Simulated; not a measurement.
## What other settings do to the phonons of SmZn (P4/mmm)

Which inputs matter for the phonons of SmZn (P4/mmm), and which break the run?

Program: an electronic-structure code. Level of theory: DFT PBEsol, scalar-relativistic, plane waves, PAW. Results are calculated unless marked as measured.

In doubt: a part-filled 4f shell, where there is one, can sit in one of many states, so energies may not be the lowest and differences between runs may mislead; derivatives with an open 4f shell can jump between states, which bears on forces and vibrations.

**1. The starting structure**

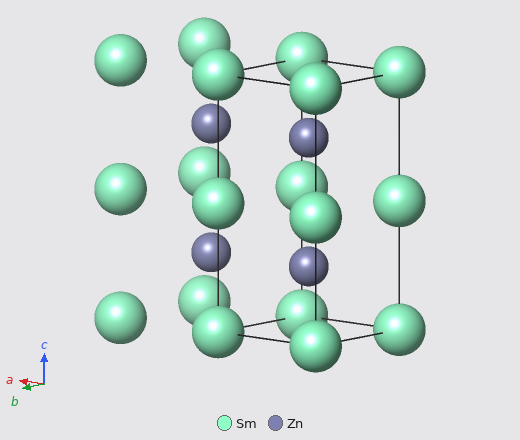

The cell as given, from a free direction (samarium green, zinc blue). 2×1×1 cells are drawn. Some periodic images of atoms are drawn too.

Structure file:

```cif
data_structure
_symmetry_space_group_name_H-M 'P4/mmm'
_symmetry_Int_Tables_number 123
_cell_length_a 3.6028
_cell_length_b 3.6028
_cell_length_c 3.6610
_cell_angle_alpha 90.000
_cell_angle_beta 90.000
_cell_angle_gamma 90.000
_cell_volume 47.52
loop_
_atom_site_label
_atom_site_type_symbol
_atom_site_symmetry_multiplicity
_atom_site_Wyckoff_symbol
_atom_site_fract_x
_atom_site_fract_y
_atom_site_fract_z
_atom_site_occupancy
Sm1 Sm 1 a 0.00000 0.00000 0.00000 1
Zn1 Zn 1 d 0.50000 0.50000 0.50000 1
```

**2. Linear response at the zone centre**

The cell comes from relaxations at this level that are not shown. The zone centre comes first: it holds the modes that light can see, as far as symmetry allows. No field response is asked, since the mesh shows no gap.

input.yaml

```yaml
crystal:
  lattice:
    - [3.6028211507, 0.0, 0.0]
    - [0.0, 3.6028211507, 0.0]
    - [0.0, 0.0, 7.3219626529]
  atoms:
    - { symbol: Sm, position: [0.0, 0.0, 0.0], spin: 6.23 }
    - { symbol: Sm, position: [0.0, 0.0, 0.5], spin: -6.23 }
    - { symbol: Zn, position: [0.5, 0.5, 0.25] }
    - { symbol: Zn, position: [0.5, 0.5, 0.75] }
kpoints:
  mp_grid: { grid: [12, 12, 6] }
hamiltonian:
  xc: pbesol
scf:
  occupations: { method: gaussian, width: 0.15 }
output:
  eigenvalues: true
  populations: true
magnetization:
  spin_polarized: true
phonons:
  method: dfpt
```

Command:

```
> dft run input.yaml --threads 8 --pin off --max-ram 14336MiB --backend cpu --events-out ev --progress --plain --runs-dir out
```

Numbers of over 12 decimals in the logs are rounded to 6 here.

What it wrote:

```text
Warning: where an SCF of this run starts from atoms to list the orders of its open shells, Sm (site 0, from 0) starts with 5.22 μB on its 4f shell and 0.78 μB on its 5d shell, in the place of the 6.23 μB that the deck gives it: its open shells can hold no more by Hund's first rule. To start from spheres of the given moment, type scf.initial_density.shell_occupations: []
Warning: where an SCF of this run starts from atoms to list the orders of its open shells, Sm (site 1, from 0) starts with -5.22 μB on its 4f shell and -0.78 μB on its 5d shell, in the place of the -6.23 μB that the deck gives it: its open shells can hold no more by Hund's first rule. To start from spheres of the given moment, type scf.initial_density.shell_occupations: []
Sm: projections on atomic orbitals take those of the free atom [Kr 4d10] 4f6 5s2 5p6 5d0 6s2, of charge +0.00 (hamiltonian.pseudopotentials.projection_atoms); the dataset's partial waves leave at most 1.0e-3 of an orbital's norm unspanned inside its sphere
zone centre: on kpoints.mp_grid the ground state, and the responses unless they are solved on pairs of k-points, stand on 196 of the mesh's 864 k-points, reduced under 4 symmetry operations, with k and −k counted as one. Each operation leaves every solved displacement unchanged or reverses it
Engine: dft, x86_64-unknown-linux-gnu
Pseudopotentials: kind: paw
Pseudopotential: Sm, paw, valence charge 16, recommended cutoff 420 eV (normal), Sm.paw
Pseudopotential: Zn, paw, valence charge 12, recommended cutoff 420 eV (normal), Zn.paw
Functional definition: PBEsol
  exchange = pbesol_x
  correlation = pbesol_c
Crystal: 4 atoms, lattice volume = 95.041 Å³
Basis set: ecut = 420 eV, 1849 PW (Γ), exchange–correlation on 50×50×100 points (8 copies of the dense FFT grid, shifted against one another)
Bands: 42, of which v1, the nominal top of the filled ones, is band 28 counted from 1 (27 counted from 0)
Symmetry: 16 space group operations
Space group: P4/mmm (ITA 123), of the structure as read, at distance tolerance 4.6e-5 Å
Magnetic group: BNS 123.348 (UNI 1008), of the structure as read, at distance tolerance 4.6e-5 Å
k-points: 112 of 864
Non-local potential: Sm, projectors of the file, l = 0: 3, l = 1: 2, l = 2: 2, l = 3: 3
Non-local potential: Zn, projectors of the file, l = 0: 2, l = 1: 2, l = 2: 3, l = 3: 1
PAW form: soft (Blöchl's): semilocal exchange-correlation on the pseudo side does not see the compensation charge
PAW frozen core: Sm, regenerated for the run's functional, and the local potential with it (the file was generated under x = pbe(κ = 0.804, μ = 0.219515), c = pbe(β = 0.066725))
PAW frozen core: Zn, regenerated for the run's functional, and the local potential with it (the file was generated under x = pbe(κ = 0.804, μ = 0.219515), c = pbe(β = 0.066725))
PAW one-centre angular grid: Sm, 590 points (default); XC on 64 Gauss nodes
PAW one-centre angular grid: Zn, 590 points (default); XC on 64 Gauss nodes
Initial density: superposition of atomic densities (chi_scale 0.1, normalization cell)
Starting moments: Σ|m| = 12.46 μB on 2 of 4 sites
Starting magnetic order: antiferromagnet; a translation exchanges its spin sublattices: spin-degenerate at every k-point
Initial wavefunctions: pseudopotential atomic-orbital guess
Functional: x = pbesol(κ = 0.804, μ = 0.123457), c = pbesol(β = 0.046)
SCF 1 converged in 13 iterations: F = -22852.459483 eV  dr2 = 9.91e-9
  greatest PAW one-centre occupation: 0.991 electrons in one spin orbital (limit 2), on the Sm atom at site 1 (counted from 0), in its partial waves of l = 0
a single point of the input's cell can leave the moments in the input for a lower state (scf.lower_state_search): this run first made a single point of its cell. This run's own SCFs start from the density of the state that the single point found, with the moments in the input. The single point stayed on the moments in the input.
k-points: 196 of 864 (irreducible under 4 space group operations, time reversal used)
Initial density: read from a saved state, or passed on in memory by an earlier SCF of this step, an earlier step, the calling program or the single point that the run made first
Stability of the state it starts from, as read at its close in the collinear treatment: not read negative (Ritz values of 1 − χ₀K, real part plus size of imaginary part, from 0.60 to 0.65, by its mixing steps under the symmetry group of the SCF that read it); its run was given moments
Starting moments: Σ|m| = 12.46 μB on 2 of 4 sites; this step starts from the density that it was given
iter 1 solved again at ethr=5.46e-8 eV; its pass at ethr=3.10e-3 eV (dr2=3.06e-5 eV) is discarded
SCF iter   1: F=—  HF=-22852.459483 eV  |F-HF|=—  |Δ(HF+E_count)|=         —  Δρ=7.27e-7 (↑7.27e-7 ↓7.27e-7)  dr2=3.34e-9  dr2_m=4.96e-11  M=0.000 μB ∫|m|=11.891 μB  β_m=0.65  ethr=5.46e-8  ⟨swp⟩=4.0  Hψ=57499  notcnv=0
eigensolver tolerance schedule: the retry pair's looser diagonalisation over-reported the residual by 9168.08 of it (diagonalisation noise at 0.19 of the residual, at the tolerance the schedule requests for it); recorded, not acted on — ethr = c·dr2/N_el stays at c = 1.0e-1
preconditioner: auto → Kerker (q_TF=auto, 2.498 Å⁻¹)  [metal: Δε(μ)=0.002 eV  Ē_g=9.992 eV  σ=0.150 eV  W_gap=0.01  n_scr=28 (ndim 8)  ℏωp=27.5 eV  f_vac=0.000  D(μ)=15.06/eV (n_scr^D=240)]
spin=Collinear: Kerker preconditioning applied to the charge; magnetization (m = ρ↑ − ρ↓) channel mixes plain (no charge-response kernel on spin).
SCF iter   2: F=—  HF=-22852.459483 eV  |F-HF|=—  |Δ(HF+E_count)|=   3.38e-8  Δρ=4.55e-7 (↑4.55e-7 ↓4.55e-7)  dr2=1.40e-9  dr2_m=1.40e-11  M=0.000 μB ∫|m|=11.891 μB  β_m=0.65  ethr=5.96e-12  ⟨swp⟩=3.3  Hψ=18796  notcnv=0
SCF iter   3: F=—  HF=-22852.459483 eV  |F-HF|=—  |Δ(HF+E_count)|=  7.28e-11  Δρ=3.98e-7 (↑3.98e-7 ↓3.98e-7)  dr2=4.81e-10  dr2_m=3.30e-11  M=0.000 μB ∫|m|=11.891 μB  β_m=0.55  ethr=2.50e-12  ⟨swp⟩=2.0  Hψ=12304  notcnv=0
SCF iter   4: F=—  HF=-22852.459483 eV  |F-HF|=—  |Δ(HF+E_count)|=  8.73e-11  Δρ=1.10e-7 (↑1.10e-7 ↓1.10e-7)  dr2=3.13e-11  dr2_m=3.57e-12  M=0.000 μB ∫|m|=11.891 μB  β_m=0.77  ethr=1.00e-12  ⟨swp⟩=2.0  Hψ=12268  notcnv=0
SCF iter   5: F=—  HF=-22852.459483 eV  |F-HF|=—  |Δ(HF+E_count)|=  3.64e-12  Δρ=5.95e-8 (↑5.95e-8 ↓5.95e-8)  dr2=8.10e-12  dr2_m=2.10e-13  M=0.000 μB ∫|m|=11.891 μB  β_m=0.74  ethr=1.00e-12  ⟨swp⟩=1.0  Hψ=8232  notcnv=0
SCF iter   6: F=—  HF=-22852.459483 eV  |F-HF|=—  |Δ(HF+E_count)|=  3.64e-12  Δρ=1.83e-8 (↑1.83e-8 ↓1.83e-8)  dr2=1.62e-12  dr2_m=5.05e-14  M=0.000 μB ∫|m|=11.891 μB  β_m=0.81  ethr=1.00e-12  ⟨swp⟩=1.0  Hψ=8232  notcnv=0
SCF iter   7: F=—  HF=-22852.459483 eV  |F-HF|=—  |Δ(HF+E_count)|=    0.00e0  Δρ=9.37e-9 (↑9.37e-9 ↓9.37e-9)  dr2=3.77e-13  dr2_m=2.33e-14  M=0.000 μB ∫|m|=11.891 μB  β_m=0.91  ethr=1.00e-12  ⟨swp⟩=1.0  Hψ=8233  notcnv=0
SCF iter   8: F=-22852.459483 eV  HF=-22852.459483 eV  |F-HF|=0.00e0  |Δ(HF+E_count)|=    0.00e0  Δρ=8.37e-9 (↑8.37e-9 ↓8.37e-9)  dr2=1.61e-13  dr2_m=2.46e-14  M=0.000 μB ∫|m|=11.891 μB  ethr=1.00e-12  ⟨swp⟩=4.1  Hψ=30009  notcnv=0
SCF 2 converged in 8 iterations: F = -22852.459483 eV  dr2 = 1.61e-13
DFPT response loops at Γ: preconditioner auto → Kerker (q_TF=auto, 2.498 Å⁻¹) (partly filled bands, converged f_vac=0.000); β = 1.00, the filter's whole step (`scf.mixing.beta` (0.30) is not read by the response loops under this deck's `scf.mixing.preconditioner`; to damp them name `kerker` or `kerker_dos`, under which they read `scf.mixing.beta`, and type it under 1.00, their step now; both keys bind the ground state too); Broyden in place of MSR1
SCF converged after 8 iterations
Magnetization: 0.0000 μB (28.0000 up, 28.0000 down)
Absolute magnetization: 11.9013 μB (∫|ρ↑−ρ↓|, with the PAW one-centre terms)
Spin contamination: 5.5324 ħ² per cell (⟨S²⟩ above its minimum at these occupations)
Per-site moments (μB) at R_I (Å): [(5.659457, 1.294018), (-5.659457, 1.294018), (1.1073668203549816e-15, 1.294018), (-1.1788022039310987e-15, 1.294018)]
Free energy (F): -22852.459483 eV
Harris-Foulkes:  -22852.459483 eV  (|F-HF|=0.00e0)
Internal energy: -22852.290004 eV  (E = F + TS)
E sigma→0 (E₀):  -22852.374743 eV
Entropy (-TS):   -0.169479 eV (-42.370 meV/atom)
Fermi energy:    11.573814 eV
--- Per-component energies (eV) ---
  E_band       = 107.591876
  E_kinetic    = 934.217696
  E_local      = -6107.898561  (includes V_loc(G=0)·N_el)
  E_nonlocal   = 2026.048846
  E_hartree    = 2478.532216
  E_xc         = -623.213257
  E_vxc        = -491.311030  (∫ρ·V_xc dr)
  E_paw        = -15826.546783  (= ΣΔE_a)
  E_vpaw       = -1210.528798  (= ΣTr[D̂ρ^β])
  E_aug_tail   = -0.000692  (compensation charges beyond the density's cutoff)
  E_ewald      = -5736.047694
  E_core_change = 2.618226  (= ΣΔE_core)
  E_smearing   = -0.169479  (= −TS)
  E_closure    = 0.000000  (closes the sum)
  Σ components = -22852.459483   (vs F -22852.459483, Δ=0.00e0)
--- Band table (eV; the first three rows and the last of 392) ---
  k-point 0 ↑: bands = [... 24 lower, 11.3023, 11.4033, 11.4903, 11.4903, 11.6801, 11.9146, 12.7306, 13.4628, ... 10 higher]
  k-point 1 ↑: bands = [... 24 lower, 11.3002, 11.4017, 11.4890, 11.4890, 11.6912, 11.9098, 12.7093, 13.5583, ... 10 higher]
  k-point 2 ↑: bands = [... 24 lower, 11.2962, 11.3988, 11.4865, 11.4865, 11.7140, 11.7818, 12.6661, 13.8105, ... 10 higher]
  k-point 195 ↓: bands = [... 24 lower, 11.0263, 11.2568, 11.2568, 11.3517, 11.6015, 11.7145, 11.7145, 13.2534, ... 10 higher]
--- Phonons (Γ-DFPT): 6 representative perturbations + reference, on 196 of 864 k-points (Σ response iterations 41) ---
  k mesh reduced under 4 symmetry operations, with k and −k counted as one. Each operation leaves every solved displacement unchanged or reverses it
  ASR residual: 5.097e-5 → 0.000e0 eV/Å²; symmetrization residual: 1.627e-6 eV/Å²
  ASR residual per site (eV/Å²): 1.04e-5 5.10e-5 4.39e-6 4.39e-6
  Γ frequencies (cm⁻¹): 0.00 0.00 0.00 77.29 77.29 95.70 96.48 116.70 116.70 132.87 132.87 135.09
  non-analytic LO–TO correction: not included (Born effective charges unavailable; polar crystals: no LO–TO splitting at Γ)
--- Löwdin populations: 4 sites ---
  site symbol       q [e]    m [muB]
     0     Sm     16.9060     6.0090
     1     Sm     16.9060    -6.0090
     2     Zn     10.8996    -0.0000
     3     Zn     10.8996    -0.0000
  spilling = 0.006943 (of n_electrons = 56.000000)
```

It took 3.6 min on 8 threads of Intel Xeon Platinum 8259CL at 2.50GHz (Skylake/Cascade Lake), shared host; peak memory 4.2 GiB.

In the SCF lines HF is the Harris–Foulkes energy and dr2 the Hartree energy of the density residual, in eV; the loop may stop once dr2 is under the threshold and the program's other checks hold. Hψ counts applications of the Hamiltonian.

Numbers from this step:

| Property | Result |
| --- | --- |
| absolute magnetization | 11.90 μB |
| site moments | 5.659, -5.659, 1.11e-15, -1.18e-15 μB |
| volume per atom | 23.76 Å³ |
| gap on the k-mesh | 0 eV |
| sum-rule residual before enforcement | 5.10e-5 eV/Å² |
| highest optical mode at the zone centre (no LO-TO term) | 135.1 cm⁻¹ |
| lowest optical zone-centre mode | 77.29 cm⁻¹ |

Patterns of degenerate modes are one choice out of their space. The modes at Γ (shares of kinetic energy by element, %):

| mode | frequency (cm⁻¹) | Sm % | Zn % |
| --- | --- | --- | --- |
| 1 | 0.0 | 70 | 30 |
| 2 | 0.0 | 70 | 30 |
| 3 | 0.0 | 70 | 30 |
| 4 | 77.3 | 100 | 0 |
| 5 | 77.3 | 100 | 0 |
| 6 | 95.7 | 100 | 0 |
| 7 | 96.5 | 0 | 100 |
| 8 | 116.7 | 0 | 100 |
| 9 | 116.7 | 0 | 100 |
| 10 | 132.9 | 30 | 70 |
| 11 | 132.9 | 30 | 70 |
| 12 | 135.1 | 30 | 70 |

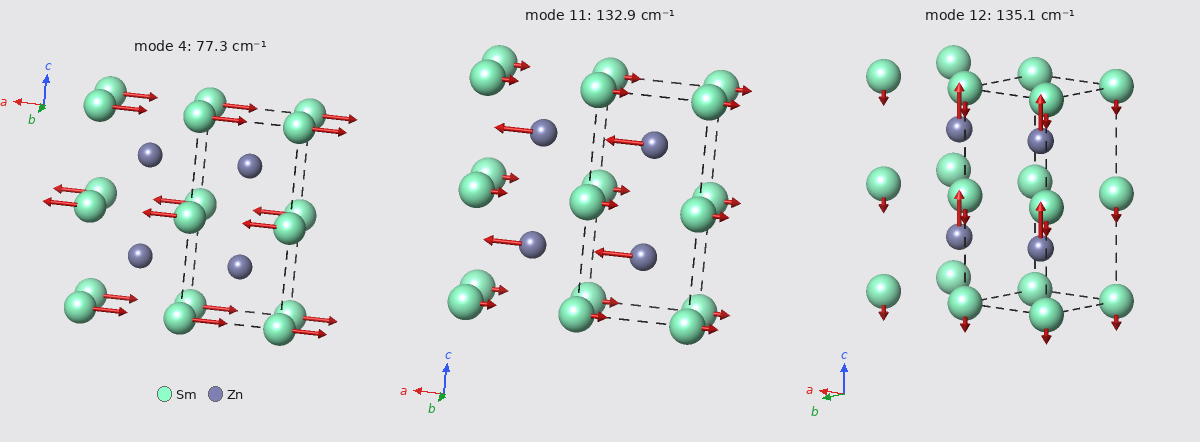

Displacement patterns of modes 4, 11 and 12 at Γ; arrows are exaggerated. 2×1×1 cells are drawn. Some periodic images of atoms are drawn too.

Before it was imposed, the acoustic sum rule was missed by 5.1e-5 eV/Å². Small misses are needed for a sound result but don't prove that mesh and cutoff are converged. The lowest optical mode is real, 77.3 cm⁻¹.

**3. The dispersion**

The mesh has a single point along some directions, so zone-edge points there are not solved. Linear response on a 2×2×1 q mesh gives force constants as far as a supercell of that size would.

Edit input.yaml of step 2 so:

```diff
@@ -23 +23,9 @@
   method: dfpt
+  qmesh: [2, 2, 1]
+  temperatures: { t_max: 1000, t_step: 50 }
+  qpath:
+    path:
+      - [[0.0, 0.0, 0.0], [0.0, 0.5, 0.0], [0.5, 0.5, 0.0], [0.0, 0.0, 0.0], [0.0, 0.0, 1.0], [0.0, 0.5, 1.0], [0.5, 0.5, 1.0], [0.0, 0.0, 1.0]]
+      - [[0.0, 0.5, 0.0], [0.0, 0.5, 1.0]]
+      - [[0.5, 0.5, 0.0], [0.5, 0.5, 1.0]]
+    npoints: 10
```

What it wrote:

```text
[...]
Crystal: 4 atoms, lattice volume = 95.041 Å³
Basis set: ecut = 420 eV, 1849 PW (Γ), exchange–correlation on 50×50×100 points (8 copies of the dense FFT grid, shifted against one another)
Bands: 42, of which v1, the nominal top of the filled ones, is band 28 counted from 1 (27 counted from 0)
Symmetry: 16 space group operations
[...]
k-points: 112 of 864
[...]
Starting moments: Σ|m| = 12.46 μB on 2 of 4 sites
[...]
SCF 1 converged in 13 iterations: F = -22852.459483 eV  dr2 = 9.91e-9
[...]
SCF iter   6: F=-22852.459483 eV  HF=-22852.459483 eV  |F-HF|=3.64e-12  |Δ(HF+E_count)|=    0.00e0  Δρ=3.23e-8 (↑3.23e-8 ↓3.23e-8)  dr2=1.23e-12  dr2_m=4.06e-13  M=0.000 μB ∫|m|=11.891 μB  ethr=1.00e-12  ⟨swp⟩=4.9  Hψ=20304  notcnv=0
SCF 2 converged in 6 iterations: F = -22852.459483 eV  dr2 = 1.23e-12
phonons: the bands overlap, so this run is a metal and interpolates without the dipole-dipole term. If the crystal is really an insulator or semiconductor, its LO-TO splitting is missing
NSCF: frozen V_eff on 112 k-points
WARN: eigensolver did not converge in 10 slots of this pass, the one above among them; of largest residual over every band (σ=↑ k=98): 1 band(s) unlocked (lowest unlocked band 41, counted from 0; max residual 1.63e-3 eV among the unlocked bands, 1.63e-3 eV over every band); of lowest unlocked band (σ=↑ k=48): band 41
[...]
DFPT response loops at q = (0, 0, 0) (fractional): preconditioner auto → Kerker (q_TF=auto, 2.498 Å⁻¹) (partly filled bands, converged f_vac=0.000); β = 1.00, the filter's whole step (`scf.mixing.beta` (0.30) is not read by the response loops under this deck's `scf.mixing.preconditioner`; to damp them name `kerker` or `kerker_dos`, under which they read `scf.mixing.beta`, and type it under 1.00, their step now; both keys bind the ground state too); Broyden in place of MSR1
[...]
SCF converged after 6 iterations
Magnetization: 0.0000 μB (28.0000 up, 28.0000 down)
Absolute magnetization: 11.9013 μB (∫|ρ↑−ρ↓|, with the PAW one-centre terms)
[...]
Per-site moments (μB) at R_I (Å): [(5.659457, 1.294018), (-5.659457, 1.294018), (9.046591196044505e-16, 1.294018), (-9.838437362649502e-16, 1.294018)]
Free energy (F): -22852.459483 eV
[...]
Internal energy: -22852.290004 eV  (E = F + TS)
E sigma→0 (E₀):  -22852.374743 eV
Entropy (-TS):   -0.169479 eV (-42.370 meV/atom)
Fermi energy:    11.573814 eV
[...]
--- Band table (eV; the first three rows and the last of 224) ---
  k-point 0 ↑: bands = [... 24 lower, 11.3023, 11.4033, 11.4903, 11.4903, 11.6801, 11.9146, 12.7306, 13.4628, ... 10 higher]
  k-point 1 ↑: bands = [... 24 lower, 11.3002, 11.4017, 11.4890, 11.4890, 11.6912, 11.9098, 12.7093, 13.5583, ... 10 higher]
  k-point 2 ↑: bands = [... 24 lower, 11.2962, 11.3988, 11.4865, 11.4865, 11.7140, 11.7818, 12.6661, 13.8105, ... 10 higher]
  k-point 111 ↓: bands = [... 24 lower, 11.0263, 11.2568, 11.2568, 11.3517, 11.6015, 11.7145, 11.7145, 13.2534, ... 10 higher]
--- Phonons (Γ-DFPT): 6 representative perturbations + reference (Σ response iterations 21) ---
  ASR residual: 3.886e-5 → 0.000e0 eV/Å²; symmetrization residual: 1.671e-6 eV/Å²
  ASR residual per site (eV/Å²): 3.89e-5 1.13e-5 2.78e-6 2.78e-6
[...]
--- Phonons (arbitrary-q DFPT): 3 irreducible q on the 2×2×1 mesh ---
  q = [0.0000, 0.0000, 0.0000] (star 1, of the zone-centre solve; hermiticity 8.23e-7, symmetrization 1.56e-12): -0.00 -0.00 -0.00 77.29 77.29 95.70 96.48 116.70 116.70 132.87 132.87 135.09
  q = [0.0000, -0.5000, 0.0000] (star 2, 9 solved perturbations on 196 of 864 k-point pairs; hermiticity 2.25e-6, symmetrization 9.70e-14): 28.27 28.38 65.00 76.44 76.60 93.87 95.40 117.34 117.85 119.82 120.08 121.51
  q = [-0.5000, -0.5000, 0.0000] (star 1, 6 solved perturbations in 924 linear systems a pass and spin channel, the states on 196 of 864 k-point pairs; hermiticity 2.43e-6, symmetrization 1.68e-11): 28.28 28.28 64.09 94.34 94.42 94.42 98.10 101.03 101.03 119.63 120.09 120.09
  sum rule: each row above includes the acoustic sum rule's correction from the zone centre's row sums; it moved no ω² by more than (0.27 cm⁻¹)²
  mesh force constants: q→R imaginary residual 9.98e-18; ASR residual 3.886e-5 → 0.000e0 eV/Å²; symmetrization residual 1.776e-15 eV/Å²
  interpolated dispersion: 93 rows × 12 modes
  density of states and harmonic sums: on the 18×18×9 q-mesh, interpolated from the force constants of a 2×2×1 supercell (no non-analytic term)
  largest difference from the sums on the solved wave vectors: F 1.49e-1 eV, S 2.13e-4 and C_V 6.45e-5 eV/K
  zero-point energy: 0.066763 eV/cell   skipped modes (ω ≤ 0): 3   left out of the sums: 8.57e-5 of the cell's modes: C_V's classical limit lies that fraction below 3 k_B per atom; for a crystal, a wire or a layer, F and S can be off by more, and a phonons.interpolated_qmesh denser along its periods is the remedy for the sampling
--- Löwdin populations: 4 sites ---
  site symbol       q [e]    m [muB]
     0     Sm     16.9060     6.0090
     1     Sm     16.9060    -6.0090
     2     Zn     10.8996    -0.0000
     3     Zn     10.8996    -0.0000
  spilling = 0.006943 (of n_electrons = 56.000000)
```

Wall time 6.6 min (8 threads); peak memory 4.6 GiB; 48 min of CPU time.

Numbers from this step:

```yaml
site_moments: 5.659, -5.659, 9.05e-16, -9.84e-16 μB
sum_rule_residual_before_enforcement: 3.89e-5 eV/Å²
lowest_mode_on_the_q_mesh_acoustic_modes_at_gamma_apart: 28.27 cm⁻¹
highest_frequency_at_a_solved_wavevector_no_lo_to_term_at_gamma: 135.1 cm⁻¹
```

Frequencies (cm⁻¹) solved at each irreducible wavevector; negative means imaginary. Frequencies by wavevector, by row:

```csv
q in reciprocal lattice units,star,mode 1,mode 2,mode 3,mode 4,mode 10,mode 11,mode 12
0 0 0,1,0,0,0,77.3,132.9,132.9,135.1
0 -0.5 0,2,28.3,28.4,65,76.4,119.8,120.1,121.5
-0.5 -0.5 0,1,28.3,28.3,64.1,94.3,119.6,120.1,120.1
```

Symmetry leaves 3 wavevectors to solve. The lowest mode among them, the acoustic zeros apart, lies at q = (0, -0.5, 0) and is real, 28.3 cm⁻¹.

(Continued in part 2 of 2.)

[Logs are printed without paths, hosts, clocks, repeated set-up lines and the standing remarks that a program may print on its own settings, such as how far it seeks lower states.]

[Hosts, paths, dates, database ids (printed as entryN), source tags and the programs' standing remarks are cut or masked in the printed files.]
